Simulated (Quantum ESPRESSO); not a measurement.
# Band-structure run, with input and output: TaRu (part 1 of 3)

The run: band-structure run of TaRu (P4/mmm, 2 atoms in the cell). Method and program: Kohn-Sham DFT of a periodic cell, PBEsol, spin-orbit coupling, PseudoDojo 0.4 FR PBE standard, no spin polarisation (Quantum ESPRESSO 7.5).

The structure derives from an entry of the Crystallography Open Database.

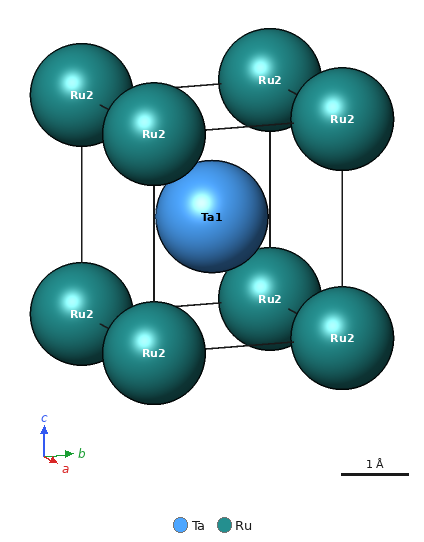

Figure 1. The structure as given in the input (spheres-only view of the cell of the calculation, seen slightly off an axis; atoms are numbered from 1 in the order of the input). An atom can appear more than once, as a periodic image.

The input
```
&CONTROL
  calculation = 'scf'
  prefix = 'pwscf'
  outdir = './tmp'
  pseudo_dir = './pseudo'
  tprnfor = .true.
  tstress = .true.
  disk_io = 'low'
/
&SYSTEM
  ibrav = 0
  celldm(1) = 8
  nat = 2
  ntyp = 2
  ecutwfc = 84
  nbnd = 44
  input_dft = 'pbesol'
  occupations = 'smearing'
  smearing = 'fd'
  degauss = 0.00367493
  noncolin = .true.
  lspinorb = .true.
/
&ELECTRONS
  conv_thr = 4d-10
  electron_maxstep = 120
  mixing_beta = 0.5
/
ATOMIC_SPECIES
Ta   180.9479 Ta.upf
Ru   101.0700 Ru.upf
CELL_PARAMETERS alat
  0.7211667323103   0.0000000000000   0.0000000000000
  0.0000000000000   0.7211667323103   0.0000000000000
  0.0000000000000   0.0000000000000   0.8005352295446
ATOMIC_POSITIONS crystal
Ta     0.5000000000    0.5000000000    0.5000000000
Ru     0.0000000000    0.0000000000    0.0000000000
K_POINTS automatic
9 9 8 0 0 0
```

File bands.in
```
&CONTROL
  calculation = 'bands'
  prefix = 'pwscf'
  outdir = './tmp'
  pseudo_dir = './pseudo'
  disk_io = 'low'
  verbosity = 'high'
/
&SYSTEM
  ibrav = 0
  celldm(1) = 8
  nat = 2
  ntyp = 2
  ecutwfc = 84
  nbnd = 44
  input_dft = 'pbesol'
  occupations = 'smearing'
  smearing = 'fd'
  degauss = 0.00367493
  noncolin = .true.
  lspinorb = .true.
/
&ELECTRONS
  conv_thr = 1d-08
  electron_maxstep = 120
  mixing_beta = 0.5
  diago_full_acc = .true.
  startingwfc = 'random'
/
ATOMIC_SPECIES
Ta   180.9479 Ta.upf
Ru   101.0700 Ru.upf
CELL_PARAMETERS alat
  0.7211667323103   0.0000000000000   0.0000000000000
  0.0000000000000   0.7211667323103   0.0000000000000
  0.0000000000000   0.0000000000000   0.8005352295446
ATOMIC_POSITIONS crystal
Ta     0.5000000000    0.5000000000    0.5000000000
Ru     0.0000000000    0.0000000000    0.0000000000
K_POINTS crystal
60
 0.0000000000  0.0000000000  0.0000000000 1
 0.0000000000  0.1000000000  0.0000000000 1
 0.0000000000  0.2000000000  0.0000000000 1
 0.0000000000  0.3000000000  0.0000000000 1
 0.0000000000  0.4000000000  0.0000000000 1
 0.0000000000  0.5000000000  0.0000000000 1
 0.1000000000  0.5000000000  0.0000000000 1
 0.2000000000  0.5000000000  0.0000000000 1
 0.3000000000  0.5000000000  0.0000000000 1
 0.4000000000  0.5000000000  0.0000000000 1
 0.5000000000  0.5000000000  0.0000000000 1
 0.4375000000  0.4375000000  0.0000000000 1
 0.3750000000  0.3750000000  0.0000000000 1
 0.3125000000  0.3125000000  0.0000000000 1
 0.2500000000  0.2500000000  0.0000000000 1
 0.1875000000  0.1875000000  0.0000000000 1
 0.1250000000  0.1250000000  0.0000000000 1
 0.0625000000  0.0625000000  0.0000000000 1
 0.0000000000  0.0000000000  0.0000000000 1
 0.0000000000  0.0000000000  0.1000000000 1
 0.0000000000  0.0000000000  0.2000000000 1
 0.0000000000  0.0000000000  0.3000000000 1
 0.0000000000  0.0000000000  0.4000000000 1
 0.0000000000  0.0000000000  0.5000000000 1
 0.0000000000  0.0833333333  0.5000000000 1
 0.0000000000  0.1666666667  0.5000000000 1
 0.0000000000  0.2500000000  0.5000000000 1
 0.0000000000  0.3333333333  0.5000000000 1
 0.0000000000  0.4166666667  0.5000000000 1
 0.0000000000  0.5000000000  0.5000000000 1
 0.0833333333  0.5000000000  0.5000000000 1
 0.1666666667  0.5000000000  0.5000000000 1
 0.2500000000  0.5000000000  0.5000000000 1
 0.3333333333  0.5000000000  0.5000000000 1
 0.4166666667  0.5000000000  0.5000000000 1
 0.5000000000  0.5000000000  0.5000000000 1
 0.4500000000  0.4500000000  0.5000000000 1
 0.4000000000  0.4000000000  0.5000000000 1
 0.3500000000  0.3500000000  0.5000000000 1
 0.3000000000  0.3000000000  0.5000000000 1
 0.2500000000  0.2500000000  0.5000000000 1
 0.2000000000  0.2000000000  0.5000000000 1
 0.1500000000  0.1500000000  0.5000000000 1
 0.1000000000  0.1000000000  0.5000000000 1
 0.0500000000  0.0500000000  0.5000000000 1
 0.0000000000  0.0000000000  0.5000000000 1
 0.0000000000  0.5000000000  0.0000000000 1
 0.0000000000  0.5000000000  0.0833333333 1
 0.0000000000  0.5000000000  0.1666666667 1
 0.0000000000  0.5000000000  0.2500000000 1
 0.0000000000  0.5000000000  0.3333333333 1
 0.0000000000  0.5000000000  0.4166666667 1
 0.0000000000  0.5000000000  0.5000000000 1
 0.5000000000  0.5000000000  0.0000000000 1
 0.5000000000  0.5000000000  0.0833333333 1
 0.5000000000  0.5000000000  0.1666666667 1
 0.5000000000  0.5000000000  0.2500000000 1
 0.5000000000  0.5000000000  0.3333333333 1
 0.5000000000  0.5000000000  0.4166666667 1
 0.5000000000  0.5000000000  0.5000000000 1
```

Run on 2 threads of Arm Neoverse V2, 24 GiB of memory available, shared host.

Launched with:
```bash
OMP_NUM_THREADS=1 mpirun -n 2 pw.x -nk 2 -in pw.in > pw.out
OMP_NUM_THREADS=1 mpirun -n 2 pw.x -nk 2 -in bands.in > bands.out
```

The program's output
```
This program is part of the open-source Quantum ESPRESSO suite
     for quantum simulation of materials; please cite
         "P. Giannozzi et al., J. Phys.:Condens. Matter 21 395502 (2009);
         "P. Giannozzi et al., J. Phys.:Condens. Matter 29 465901 (2017);
         "P. Giannozzi et al., J. Chem. Phys. 152 154105 (2020);
          URL
     in publications or presentations arising from this work. More details at

     IMPORTANT: XC functional enforced from input :
     Exchange-correlation= PBESOL
                           (   1   4  10   8   0   0   0)
     Any further DFT definition will be discarded
     Please, verify this is what you really want

     Message from routine setup:
     using ibrav=0 with symmetry is DISCOURAGED, use correct ibrav instead

     K-points division:     npool     =       2
     Subspace diagonalization in iterative solution of the eigenvalue problem:
     a serial algorithm will be used

     G-vector sticks info
     --------------------
     sticks:   dense  smooth     PW     G-vecs:    dense   smooth      PW
     Sum         885     885    261                22161    22161    3577

     Using Slab Decomposition

     bravais-lattice index     =            0
     lattice parameter (alat)  =       8.0000  a.u.
     unit-cell volume          =     213.1679 (a.u.)^3
     number of atoms/cell      =            2
     number of atomic types    =            2
     number of electrons       =        29.00
     number of Kohn-Sham states=           44
     kinetic-energy cutoff     =      84.0000  Ry
     charge density cutoff     =     336.0000  Ry
     scf convergence threshold =      4.0E-10
     mixing beta               =       0.5000
     number of iterations used =            8  plain     mixing
     Exchange-correlation= PBESOL
                           (   1   4  10   8   0   0   0)
     Non magnetic calculation with spin-orbit

     celldm(1)=   8.000000  celldm(2)=   0.000000  celldm(3)=   0.000000
     celldm(4)=   0.000000  celldm(5)=   0.000000  celldm(6)=   0.000000

     crystal axes: (cart. coord. in units of alat)
               a(1) = (   0.721167   0.000000   0.000000 )
               a(2) = (   0.000000   0.721167   0.000000 )
               a(3) = (   0.000000   0.000000   0.800535 )

     reciprocal axes: (cart. coord. in units 2 pi/alat)
               b(1) = (  1.386642  0.000000  0.000000 )
               b(2) = (  0.000000  1.386642  0.000000 )
               b(3) = (  0.000000  0.000000  1.249164 )

     PseudoPot. # 1 for Ta read from file:
     Ta.upf
     Pseudo is Norm-conserving + core correction, Zval = 13.0
     Generated using ONCVPSP code by D. R. Hamann
     Using radial grid of 1484 points, 14 beta functions with:
                l(1) =   0
                l(2) =   0
                l(3) =   1
                l(4) =   1
                l(5) =   1
                l(6) =   1
                l(7) =   2
                l(8) =   2
                l(9) =   2
               l(10) =   2
               l(11) =   3
               l(12) =   3
               l(13) =   3
               l(14) =   3

     PseudoPot. # 2 for Ru read from file:
     Ru.upf
     Pseudo is Norm-conserving + core correction, Zval = 16.0
     Generated using ONCVPSP code by D. R. Hamann
     Using radial grid of 1584 points, 10 beta functions with:
                l(1) =   0
                l(2) =   0
                l(3) =   1
                l(4) =   1
                l(5) =   1
                l(6) =   1
                l(7) =   2
                l(8) =   2
                l(9) =   2
               l(10) =   2

     atomic species   valence    mass     pseudopotential
     Ta               13.00   180.94790     Ta( 1.00)
     Ru               16.00   101.07000     Ru( 1.00)

     16 Sym. Ops., with inversion, found

   Cartesian axes

     site n.     atom                  positions (alat units)
         1        Ta     tau(   1) = (   0.3605834   0.3605834   0.4002676  )
         2        Ru     tau(   2) = (   0.0000000   0.0000000   0.0000000  )

     number of k points=    75  Fermi-Dirac smearing, width (Ry)=  0.0037
                       cart. coord. in units 2pi/alat
        k(    1) = (   0.0000000   0.0000000   0.0000000), wk =   0.0015432
        k(    2) = (   0.0000000   0.0000000   0.1561455), wk =   0.0030864
        k(    3) = (   0.0000000   0.0000000   0.3122911), wk =   0.0030864
        k(    4) = (   0.0000000   0.0000000   0.4684366), wk =   0.0030864
        k(    5) = (   0.0000000   0.0000000  -0.6245821), wk =   0.0015432
        k(    6) = (   0.0000000   0.1540713   0.0000000), wk =   0.0061728
        k(    7) = (   0.0000000   0.1540713   0.1561455), wk =   0.0123457
        k(    8) = (   0.0000000   0.1540713   0.3122911), wk =   0.0123457
        k(    9) = (   0.0000000   0.1540713   0.4684366), wk =   0.0123457
        k(   10) = (   0.0000000   0.1540713  -0.6245821), wk =   0.0061728
        k(   11) = (   0.0000000   0.3081426   0.0000000), wk =   0.0061728
        k(   12) = (   0.0000000   0.3081426   0.1561455), wk =   0.0123457
        k(   13) = (   0.0000000   0.3081426   0.3122911), wk =   0.0123457
        k(   14) = (   0.0000000   0.3081426   0.4684366), wk =   0.0123457
        k(   15) = (   0.0000000   0.3081426  -0.6245821), wk =   0.0061728
        k(   16) = (   0.0000000   0.4622140   0.0000000), wk =   0.0061728
        k(   17) = (   0.0000000   0.4622140   0.1561455), wk =   0.0123457
        k(   18) = (   0.0000000   0.4622140   0.3122911), wk =   0.0123457
        k(   19) = (   0.0000000   0.4622140   0.4684366), wk =   0.0123457
        k(   20) = (   0.0000000   0.4622140  -0.6245821), wk =   0.0061728
        k(   21) = (   0.0000000   0.6162853   0.0000000), wk =   0.0061728
        k(   22) = (   0.0000000   0.6162853   0.1561455), wk =   0.0123457
        k(   23) = (   0.0000000   0.6162853   0.3122911), wk =   0.0123457
        k(   24) = (   0.0000000   0.6162853   0.4684366), wk =   0.0123457
        k(   25) = (   0.0000000   0.6162853  -0.6245821), wk =   0.0061728
        k(   26) = (   0.1540713   0.1540713   0.0000000), wk =   0.0061728
        k(   27) = (   0.1540713   0.1540713   0.1561455), wk =   0.0123457
        k(   28) = (   0.1540713   0.1540713   0.3122911), wk =   0.0123457
        k(   29) = (   0.1540713   0.1540713   0.4684366), wk =   0.0123457
        k(   30) = (   0.1540713   0.1540713  -0.6245821), wk =   0.0061728
        k(   31) = (   0.1540713   0.3081426   0.0000000), wk =   0.0123457
        k(   32) = (   0.1540713   0.3081426   0.1561455), wk =   0.0246914
        k(   33) = (   0.1540713   0.3081426   0.3122911), wk =   0.0246914
        k(   34) = (   0.1540713   0.3081426   0.4684366), wk =   0.0246914
        k(   35) = (   0.1540713   0.3081426  -0.6245821), wk =   0.0123457
        k(   36) = (   0.1540713   0.4622140   0.0000000), wk =   0.0123457
        k(   37) = (   0.1540713   0.4622140   0.1561455), wk =   0.0246914
        k(   38) = (   0.1540713   0.4622140   0.3122911), wk =   0.0246914
        k(   39) = (   0.1540713   0.4622140   0.4684366), wk =   0.0246914
        k(   40) = (   0.1540713   0.4622140  -0.6245821), wk =   0.0123457
        k(   41) = (   0.1540713   0.6162853   0.0000000), wk =   0.0123457
        k(   42) = (   0.1540713   0.6162853   0.1561455), wk =   0.0246914
        k(   43) = (   0.1540713   0.6162853   0.3122911), wk =   0.0246914
        k(   44) = (   0.1540713   0.6162853   0.4684366), wk =   0.0246914
        k(   45) = (   0.1540713   0.6162853  -0.6245821), wk =   0.0123457
        k(   46) = (   0.3081426   0.3081426   0.0000000), wk =   0.0061728
        k(   47) = (   0.3081426   0.3081426   0.1561455), wk =   0.0123457
        k(   48) = (   0.3081426   0.3081426   0.3122911), wk =   0.0123457
        k(   49) = (   0.3081426   0.3081426   0.4684366), wk =   0.0123457
        k(   50) = (   0.3081426   0.3081426  -0.6245821), wk =   0.0061728
        k(   51) = (   0.3081426   0.4622140   0.0000000), wk =   0.0123457
        k(   52) = (   0.3081426   0.4622140   0.1561455), wk =   0.0246914
        k(   53) = (   0.3081426   0.4622140   0.3122911), wk =   0.0246914
        k(   54) = (   0.3081426   0.4622140   0.4684366), wk =   0.0246914
        k(   55) = (   0.3081426   0.4622140  -0.6245821), wk =   0.0123457
        k(   56) = (   0.3081426   0.6162853   0.0000000), wk =   0.0123457
        k(   57) = (   0.3081426   0.6162853   0.1561455), wk =   0.0246914
        k(   58) = (   0.3081426   0.6162853   0.3122911), wk =   0.0246914
        k(   59) = (   0.3081426   0.6162853   0.4684366), wk =   0.0246914
        k(   60) = (   0.3081426   0.6162853  -0.6245821), wk =   0.0123457
        k(   61) = (   0.4622140   0.4622140   0.0000000), wk =   0.0061728
        k(   62) = (   0.4622140   0.4622140   0.1561455), wk =   0.0123457
        k(   63) = (   0.4622140   0.4622140   0.3122911), wk =   0.0123457
        k(   64) = (   0.4622140   0.4622140   0.4684366), wk =   0.0123457
        k(   65) = (   0.4622140   0.4622140  -0.6245821), wk =   0.0061728
        k(   66) = (   0.4622140   0.6162853   0.0000000), wk =   0.0123457
        k(   67) = (   0.4622140   0.6162853   0.1561455), wk =   0.0246914
        k(   68) = (   0.4622140   0.6162853   0.3122911), wk =   0.0246914
        k(   69) = (   0.4622140   0.6162853   0.4684366), wk =   0.0246914
        k(   70) = (   0.4622140   0.6162853  -0.6245821), wk =   0.0123457
        k(   71) = (   0.6162853   0.6162853   0.0000000), wk =   0.0061728
        k(   72) = (   0.6162853   0.6162853   0.1561455), wk =   0.0123457
        k(   73) = (   0.6162853   0.6162853   0.3122911), wk =   0.0123457
        k(   74) = (   0.6162853   0.6162853   0.4684366), wk =   0.0123457
        k(   75) = (   0.6162853   0.6162853  -0.6245821), wk =   0.0061728

     Dense  grid:    22161 G-vectors     FFT dimensions: (  36,  36,  40)

     Initial potential from superposition of free atoms

     starting charge      28.9983, renormalised to      29.0000
     Starting wfcs are   40 randomized atomic wfcs +    4 random wfcs

     Self-consistent Calculation

     iteration #  1     ecut=    84.00 Ry     beta= 0.50
     Davidson diagonalization with overlap
     ethr =  1.00E-02,  avg # of iterations =  3.3

     total energy              =    -331.99123352 Ry
     estimated scf accuracy    <       0.42486624 Ry

     iteration #  2     ecut=    84.00 Ry     beta= 0.50
     Davidson diagonalization with overlap
     ethr =  1.47E-03,  avg # of iterations =  2.0

     total energy              =    -331.96317451 Ry
     estimated scf accuracy    <       1.70814327 Ry

     iteration #  3     ecut=    84.00 Ry     beta= 0.50
     Davidson diagonalization with overlap
     ethr =  1.47E-03,  avg # of iterations =  2.1

     total energy              =    -332.17256510 Ry
     estimated scf accuracy    <       0.01228007 Ry

     iteration #  4     ecut=    84.00 Ry     beta= 0.50
     Davidson diagonalization with overlap
     ethr =  4.23E-05,  avg # of iterations =  3.2

     total energy              =    -332.17408534 Ry
     estimated scf accuracy    <       0.00026516 Ry

     iteration #  5     ecut=    84.00 Ry     beta= 0.50
     Davidson diagonalization with overlap
     ethr =  9.14E-07,  avg # of iterations =  5.0

     total energy              =    -332.17411453 Ry
     estimated scf accuracy    <       0.00004553 Ry

     iteration #  6     ecut=    84.00 Ry     beta= 0.50
     Davidson diagonalization with overlap
     ethr =  1.57E-07,  avg # of iterations =  1.5

     total energy              =    -332.17412129 Ry
     estimated scf accuracy    <       0.00000576 Ry

     iteration #  7     ecut=    84.00 Ry     beta= 0.50
     Davidson diagonalization with overlap
     ethr =  1.99E-08,  avg # of iterations =  1.1

     total energy              =    -332.17412166 Ry
     estimated scf accuracy    <       0.00000028 Ry

     iteration #  8     ecut=    84.00 Ry     beta= 0.50
     Davidson diagonalization with overlap
     ethr =  9.80E-10,  avg # of iterations =  2.0

     total energy              =    -332.17412172 Ry
     estimated scf accuracy    <       0.00000010 Ry

     iteration #  9     ecut=    84.00 Ry     beta= 0.50
     Davidson diagonalization with overlap
     ethr =  3.43E-10,  avg # of iterations =  1.1

     total energy              =    -332.17412173 Ry
     estimated scf accuracy    <          4.6E-10 Ry

     iteration # 10     ecut=    84.00 Ry     beta= 0.50
     Davidson diagonalization with overlap
     ethr =  1.59E-12,  avg # of iterations =  3.7

     End of self-consistent calculation

          k = 0.0000 0.0000 0.0000 (  2783 PWs)   bands (ev):

   -51.5606 -51.5606 -46.7147 -46.7147 -23.8946 -23.8946 -20.5221 -20.5221
   -20.4800 -20.4800 -19.5325 -19.5325 -10.8521 -10.8521 -10.7384 -10.7384
    12.6071  12.6071  15.4138  15.4138  15.6367  15.6367  18.8355  18.8355
    18.9793  18.9793  19.7885  19.7885  21.7623  21.7623  23.0977  23.0977
    25.5516  25.5516  25.6305  25.6305  26.1024  26.1024  27.5064  27.5064
    30.2746  30.2746  31.0613  31.0613

          k = 0.0000 0.0000 0.1561 (  2771 PWs)   bands (ev):

   -51.5599 -51.5599 -46.7146 -46.7146 -23.8942 -23.8942 -20.5252 -20.5252
   -20.4783 -20.4783 -19.5399 -19.5399 -10.8786 -10.8786 -10.7403 -10.7403
    12.9086  12.9086  15.6178  15.6178  15.7859  15.7859  18.8755  18.8755
    19.0300  19.0300  19.8674  19.8674  21.4101  21.4101  23.0462  23.0462
    24.7708  24.7708  25.0775  25.0775  25.6256  25.6256  26.8852  26.8852
    31.2687  31.2687  32.1660  32.1660

          k = 0.0000 0.0000 0.3123 (  2755 PWs)   bands (ev):

   -51.5581 -51.5581 -46.7142 -46.7142 -23.8932 -23.8932 -20.5324 -20.5324
   -20.4741 -20.4741 -19.5579 -19.5579 -10.9417 -10.9417 -10.7450 -10.7450
    13.7513  13.7513  16.1187  16.1187  16.2198  16.2198  19.0019  19.0019
    19.1850  19.1850  20.0600  20.0600  20.5455  20.5455  22.7149  22.7149
    23.3957  23.3957  23.8088  23.8088  25.1104  25.1104  25.5172  25.5172
    33.5120  33.5120  34.4725  34.4725

          k = 0.0000 0.0000 0.4684 (  2802 PWs)   bands (ev):
```

Timing: the PBEsol band structure with spin-orbit coupling behind this (2 atoms in its input) needed 4.5 min of wall time on 2 MPI ranks of Arm Neoverse V2. The machine was shared with other jobs, which can slow a run.
